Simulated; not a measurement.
# Run report: SiH4O2, single-point calculation

System: SiH4O2.
Method: RKS CAM-B3LYP-D4/def2-TZVPP.

The geometry comes from this level: PBE0-D4/def2-TZVP.

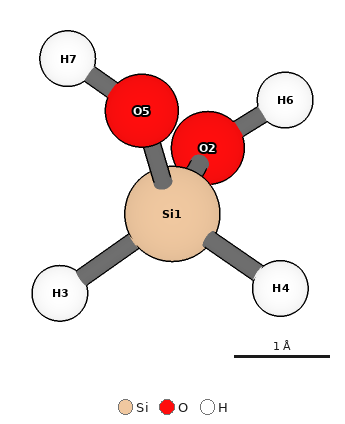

*The input geometry (ball-and-stick view, seen at a tilt; atoms are numbered from 1 in the order of the input).*

Bond lengths as drawn: H–O 0.96 Å, H–Si 1.48 Å and O–Si 1.64 Å.

Input
```yaml
crystal:
  periodic: [false, false, false]
  atoms:
    - {symbol: Si, position_ang: [-1.240266, -0.011185, 0.169371]}
    - {symbol: O, position_ang: [-0.563097, -1.478777, -0.118526]}
    - {symbol: H, position_ang: [-1.238502, 0.647333, -1.157228]}
    - {symbol: H, position_ang: [-2.598207, -0.144573, 0.745285]}
    - {symbol: O, position_ang: [-0.425958, 0.878836, 1.282891]}
    - {symbol: H, position_ang: [-0.566109, -2.119009, 0.594549]}
    - {symbol: H, position_ang: [0.457121, 1.175322, 1.057800]}
basis:
  gaussian: {orbitals: def2-TZVPP}
hamiltonian: {xc: {name: CAM-B3LYP}, dispersion: d4}
```

Run as:
```bash
dft run in.yaml --threads 4 --pin off --events-out ev --progress --plain --max-ram 9574MiB
```

Log
```
Functional definition: CAM-B3LYP
  name "CAM-B3LYP"
  cite "Yanai, Tew & Handy, Chem. Phys. Lett. 393, 51 (2004) doi:10.1016/j.cplett.2004.06.011"
  cite "Iikura, Tsuneda, Yanai & Hirao, J. Chem. Phys. 115, 3540 (2001) doi:10.1063/1.1383587"
  cite "Becke, Phys. Rev. A 38, 3098 (1988) doi:10.1103/PhysRevA.38.3098"
  cite "Lee, Yang & Parr, Phys. Rev. B 37, 785 (1988) doi:10.1103/PhysRevB.37.785"
  cite "Vosko, Wilk & Nusair, Can. J. Phys. 58, 1200 (1980) doi:10.1139/p80-159"
  parameter alpha = 0.19
  parameter beta = 0.46
  parameter omega = 0.33/bohr
  parameter ac = 0.81
  # Exact exchange under (alpha + beta erf(omega r))/r, Becke's under what is left of 1/r.
  exchange = (1 - alpha - beta)*b88_x + beta*b88_x_sr(omega) + alpha*exact_x + beta*exact_x_lr(omega)
  correlation = (1 - ac)*vwn5_c + ac*lyp_c
829 factors; their error is unknown
207 factors; integrals over basis functions are off by at most 1.4e-5 eV
mean field evaluation 1: about -12033.3508 eV, gradient 6.9e1 eV
mean field evaluation 2: about -12027.5621 eV, gradient 9.1e1 eV
mean field evaluation 4: about -12040.6034 eV, gradient 6.9e-1 eV
mean field evaluation 8: about -12040.6181 eV, gradient 1.9e-1 eV
mean field -12040.61818402 eV, -442.4845568385 hartree, gradient 7.0e-5 eV, S^2 0.000000; 0 other end points of the search recorded, 0 dependent functions left out
reference -12040.61828989 eV, -442.4845607292 hartree; 17, 17 occupied and 143, 143 virtual orbitals, 829 factors
Total energy: -12040.69557507 eV, -442.4874009074 hartree
```

Results in brief

| quantity | value |
| --- | --- |
| outcome | converged |
| total energy | −12040.6956 eV |
| mean-field energy | −12040.6183 eV |
| dispersion energy | −0.0773 eV |
| SCF solution under orbital rotations | stable |
| hardware | 4 threads of Arm Neoverse V1, 23 GiB of memory available, shared host |
| wall time | 1.1 s (CPU time 4.1 s) |
| peak memory | 0.45 GiB |
